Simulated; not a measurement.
# TiS: how the settings move a single-point run

How sensitive is a single-point run of TiS to its settings? A reference run comes first, then two runs with altered input.

Computed with an electronic-structure code (reference: DFT, PBEsol, all-electron LAPW, scalar-relativistic, unless a step's input says otherwise).

## (1) The starting structure

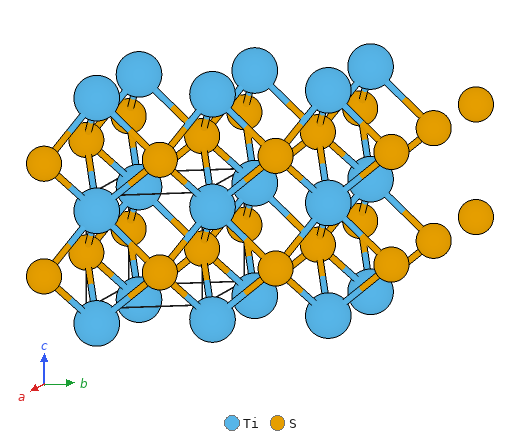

Start, viewed slightly off an axis; titanium blue, sulfur amber. 2×3×2 cells are drawn. Atoms on the faces are drawn again on the opposite ones.

Structure file:

```
CELL_PARAMETERS angstrom
3.20104 0.00000 0.00000
-1.60052 2.77218 0.00000
0.00000 0.00000 3.15195
ATOMIC_POSITIONS crystal
Ti 0.66667 0.33333 0.00000
S 0.00000 0.00000 0.50000
```

## (2) Baseline

input.yaml

```yaml
crystal:
  lattice:
    - [3.2010424719, 0.0, 0.0]
    - [-1.600521236, 2.7721840993, 0.0]
    - [0.0, 0.0, 3.1519480118]
  atoms:
    - { symbol: Ti, position: [0.6666666667, 0.3333333333, 0.0] }
    - { symbol: S, position: [0.0, 0.0, 0.5] }
kpoints:
  mp_grid: { grid: [13, 13, 11] }
scf:
  occupations: { method: fermi_dirac, width: 0.05 }
hamiltonian:
  xc: pbesol
  pseudopotentials: { kind: all_electron, lapw: { basis_error: 0.00025 } }
output:
  forces: true
  stress: true
  eigenvalues: true
```

The run is started by

```console
dft run input.yaml --threads 1 --pin off --max-ram 2048MiB --backend cpu --events-out ev --progress --plain --runs-dir out
```

The main lines of its log:

```text
[...]
Basis set: ecut = 298.3386044111153 eV, 327 PW (Γ), exchange–correlation at level 2
[...]
k-points: 126 of 1859 (time reversal used)
[...]
SCF iter   1: F=—  HF=-34056.511729 eV  |F-HF|=—  |Δ(HF+E_count)|=         —  Δρ=2.72e-2  dr2=1.95e-1  ethr=7.50e-4  ⟨swp⟩=2.6  Hψ=15128  notcnv=0
preconditioner: auto → none  [metal: Δε(μ)=0.055 eV  Ē_g=8.831 eV  σ=0.050 eV  W_gap=0.27  n_scr=8 (ndim 8)  ℏωp=22.2 eV  f_vac=0.000  D(μ)=0.27/eV (n_scr^D=0)  sad-step TF]
SCF iter   2: F=—  HF=-34056.411693 eV  |F-HF|=—  |Δ(HF+E_count)|=   1.00e-1  Δρ=1.42e-2  dr2=6.84e-2  ethr=7.50e-4  ⟨swp⟩=3.0  Hψ=6990  notcnv=0
[...]
SCF iter   6: F=—  HF=-34056.374265 eV  |F-HF|=—  |Δ(HF+E_count)|=   1.17e-6  Δρ=2.98e-5  dr2=1.71e-7  ethr=4.39e-8  ⟨swp⟩=2.3  Hψ=6117  notcnv=0
SCF iter   7: F=-34056.374265 eV  HF=-34056.374265 eV  |F-HF|=1.79e-9  |Δ(HF+E_count)|=   1.14e-7  Δρ=4.82e-6  dr2=3.83e-9  ethr=6.58e-10  ⟨swp⟩=2.7  Hψ=6290  notcnv=0
[...]
SCF converged after 7 iterations
Free energy (F): -34056.374265 eV
[...]
E sigma→0 (E₀):  -34056.372855 eV
[...]
Fermi energy:    15.307717 eV
[...]
  P = ⅓ Tr σ = 3.9523 GPa (39.523 kbar)
[...]
```

Run time: 21 s. Hardware: 1 thread of Intel Xeon Platinum 8488C (Sapphire Rapids), shared host; peak memory 0.51 GiB.

## (3) Changed: dispersion d3bjatm, spin_polarized true

Edit input.yaml of step 2 so:

```diff
@@ -15,2 +15,3 @@
   pseudopotentials: { kind: all_electron, lapw: { basis_error: 0.00025 } }
+  dispersion: d3bjatm
 output:
@@ -19 +20,3 @@
   eigenvalues: true
+magnetization:
+  spin_polarized: true
```

The run is started by

```console
dft run input.yaml --threads 1 --pin off --max-ram 2048MiB --backend cpu --events-out ev --progress --plain --runs-dir out
```

The log of the run (excerpt; [...] marks lines left out):

```text
LAPW: plane waves up to 8.849 Å⁻¹, error target 2.5e-4 eV per atom; small_component_spin mean_spin; S in spheres of 1.089 Å, 14 of its electrons in bands, Dirac shells []; Ti in spheres of 1.340 Å, 12 of its electrons in bands, Dirac shells []
band count auto-derived: 18 (N_el = 26.0; filled up to band 13; 17 by the electrons, moments and atoms)
[...]
Pseudopotentials: kind: all_electron
Pseudopotential: Ti, LAPW, valence charge 12, Koelling and Harmon's equation, gaussian nucleus
Pseudopotential: S, LAPW, valence charge 14, Koelling and Harmon's equation, gaussian nucleus
Functional definition: PBEsol
[...]
Crystal: 2 atoms, lattice volume = 27.970 Å³
Basis set: ecut = 298.3386044111153 eV, 327 PW (Γ), exchange–correlation at level 2
Bands: 18, of which v1, the nominal top of the filled ones, is band 13 counted from 1 (12 counted from 0)
Symmetry: 12 space group operations
Space group: P-6m2 (ITA 187), of the structure as read, at distance tolerance 3.0e-5 Å
k-points: 126 of 1859 (time reversal used)
[...]
SCF iter   1: F=—  HF=-34055.947073 eV  |F-HF|=—  |Δ(HF+E_count)|=         —  Δρ=4.26e-2 (↑3.91e-2 ↓4.26e-2)  dr2=2.43e-1  dr2_m=3.83e-1  M=1.736 μB ∫|m|=1.736 μB  ethr=7.49e-4  ⟨swp⟩=2.5  Hψ=15822  notcnv=0
[...]
the basis was enlarged: its passes take 1.3 MiB over the memory plan, 2 of 2 planned eigensolver slots
[...]
SCF iter  10: F=-34057.326920 eV  HF=-34057.326920 eV  |F-HF|=5.02e-10  |Δ(HF+E_count)|=   3.30e-8  Δρ=9.61e-7 (↑9.61e-7 ↓9.61e-7)  dr2=8.95e-10  dr2_m=1.44e-16  M=0.000 μB ∫|m|=0.000 μB  ethr=1.94e-10  ⟨swp⟩=2.4  Hψ=12514  notcnv=0
[...]
SCF converged after 10 iterations
Magnetization: 0.0000 μB (13.0000 up, 13.0000 down)
Absolute magnetization: 0.0000 μB (∫|ρ↑−ρ↓|)
Spin contamination: 0.0000 ħ² per cell (⟨S²⟩ above its minimum at these occupations)
Per-site moments (μB) at R_I (Å): [(5.269788161399447e-9, 1.3400516740236728), (-2.2662316467858545e-10, 1.088785810689604)]
Free energy (F): -34057.326920 eV
[...]
E sigma→0 (E₀):  -34057.325511 eV
Entropy (-TS):   -0.002819 eV (-1.409 meV/atom)
Fermi energy:    15.307725 eV
[...]
--- Forces (eV/Å), atoms counted from 1 ---
  atom   1  Ti    -0.00000000     0.00000000     0.00000000
  atom   2  S      0.00000000     0.00000000     0.00000000
[...]
--- Stress (GPa, compression-positive) ---
       -1.639070       0.000000       0.000000
        0.000000      -1.639070       0.000000
        0.000000       0.000000       0.111186
  P = ⅓ Tr σ = -1.0557 GPa (-10.557 kbar)
--- Band table (eV; the first three rows and the last of 252) ---
  k-point 0 ↑: bands = ["-190.9061", "-135.9602", "-135.9546", "-135.9546", "-41.4931", "-17.9269", "-17.7444", "-17.7444", "-0.7304", "12.1155", "12.1155", "12.6704", "12.9827", "16.7631", "16.7631", "18.2551", "18.2551", "19.6528"]
[...]
```

Wall time 54 s (1 thread of Intel Xeon Platinum 8488C (Sapphire Rapids), shared host); peak memory 0.67 GiB.

The energy moves by -476.3 meV/atom, nearly all of it the dispersion term itself (-476.3 meV/atom); that offset belongs to the model and is no gain or loss of stability; the pressure goes from 4.0 to -1.1 GPa.

## (4) Changing settings: occupations.method cold, occupations.width 0.001, preconditioner resta, hubbard.sites [{species: Ti, l: d, u_eff: 1.0}], hubbard.double_counting amf

Edit input.yaml of step 2 so:

```diff
@@ -11,3 +11,4 @@
 scf:
-  occupations: { method: fermi_dirac, width: 0.05 }
+  occupations: { method: cold, width: 0.001 }
+  mixing: { preconditioner: resta }
 hamiltonian:
@@ -15,2 +16,3 @@
   pseudopotentials: { kind: all_electron, lapw: { basis_error: 0.00025 } }
+  hubbard: { sites: [{ species: Ti, l: d, u_eff: 1.0 }], double_counting: amf }
 output:
```

The run is started by

```console
dft run input.yaml --threads 1 --pin off --max-ram 2048MiB --backend cpu --events-out ev --progress --plain --runs-dir out
```

The log of the run (excerpt; [...] marks lines left out):

```text
Ti: projections on atomic orbitals take those of the free atom 1s2 2s2 2p6 3s2 3p6 3d2 4s2, of charge +0.00 (hamiltonian.pseudopotentials.projection_atoms)
S: projections on atomic orbitals take those of the free atom 1s2 2s2 2p6 3s2 3p4, of charge +0.00 (hamiltonian.pseudopotentials.projection_atoms)
LAPW: plane waves up to 8.849 Å⁻¹, error target 2.5e-4 eV per atom; small_component_spin mean_spin; S in spheres of 1.089 Å, 14 of its electrons in bands, Dirac shells []; Ti in spheres of 1.340 Å, 12 of its electrons in bands, Dirac shells []
[...]
Pseudopotentials: kind: all_electron
Pseudopotential: Ti, LAPW, valence charge 12, Koelling and Harmon's equation, gaussian nucleus
Pseudopotential: S, LAPW, valence charge 14, Koelling and Harmon's equation, gaussian nucleus
Functional definition: PBEsol
[...]
Crystal: 2 atoms, lattice volume = 27.970 Å³
[...]
Free energy (F): -34056.386209 eV
[...]
E sigma→0 (E₀):  -34056.386208 eV
Entropy (-TS):   -0.000002 eV (-0.001 meV/atom)
Fermi energy:    15.297267 eV
[...]
DFT+U double counting: amf (around mean field; hamiltonian.hubbard.double_counting)
--- Forces (eV/Å), atoms counted from 1 ---
  atom   1  Ti    -0.00000000     0.00000000     0.00000000
  atom   2  S      0.00000000    -0.00000000     0.00000000
[...]
--- Stress (GPa, compression-positive) ---
        3.684958      -0.000000       0.000000
       -0.000000       3.684958       0.000000
        0.000000       0.000000       5.109828
  P = ⅓ Tr σ = 4.1599 GPa (41.599 kbar)
--- Band table (eV; the first three rows and the last of 126) ---
  k-point 0: bands = ["-190.8874", "-135.9411", "-135.9355", "-135.9355", "-41.5001", "-17.9344", "-17.7506", "-17.7506", "-0.7255", "12.1051", "12.1051", "12.6759", "12.9251", "16.8216", "16.8216", "18.2339", "18.2339"]
[...]
Occupation matrices written to <dir>
```

Run time: 31 s. Hardware: 1 thread of Intel Xeon Platinum 8488C (Sapphire Rapids), shared host; peak memory 0.56 GiB.

Changing the smearing, mixing and Hubbard U moves the energy by -6.7 meV/atom (σ→0 values). The U term adds an energy of its own, so the shift says nothing about which run is better. Cost: 8 SCF cycles against 7, 31 s against 21 s.

## (5) Comparison

| run | ending | energy change | pressure (GPa) | gap (eV) | force (eV/Å) | cycles | time |
| --- | --- | --- | --- | --- | --- | --- | --- |
| reference | converged | 0 | 4.0 | 0.00 | 0.00 | 7 | 21 s |
| 1: dispersion d3bjatm, spin_polarized true | converged | -476.3 meV/atom (offset of the dispersion model) | -1.1 | 0.00 | 0.00 | 10 | 54 s |
| 2: occupations.method cold, occupations.width 0.001, preconditioner resta, hubbard.sites [{species: Ti, l: d, u_eff: 1.0}], hubbard.double_counting amf | converged | -6.7 meV/atom (σ→0) (U changed: no physical gain or loss) | 4.2 | 0.00 | 0.00 | 8 | 31 s |

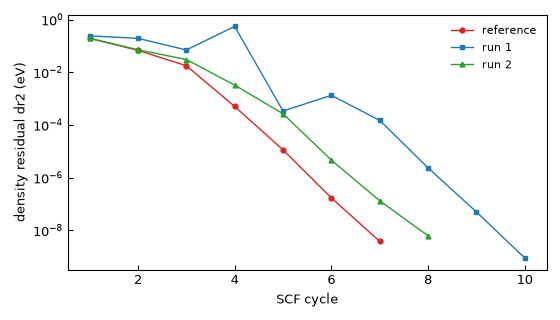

Residual by cycle in the longest SCF loop of each run; runs are numbered as in the table.

What this shows: A changed U is a change of model: its shifts are not errors of convergence.
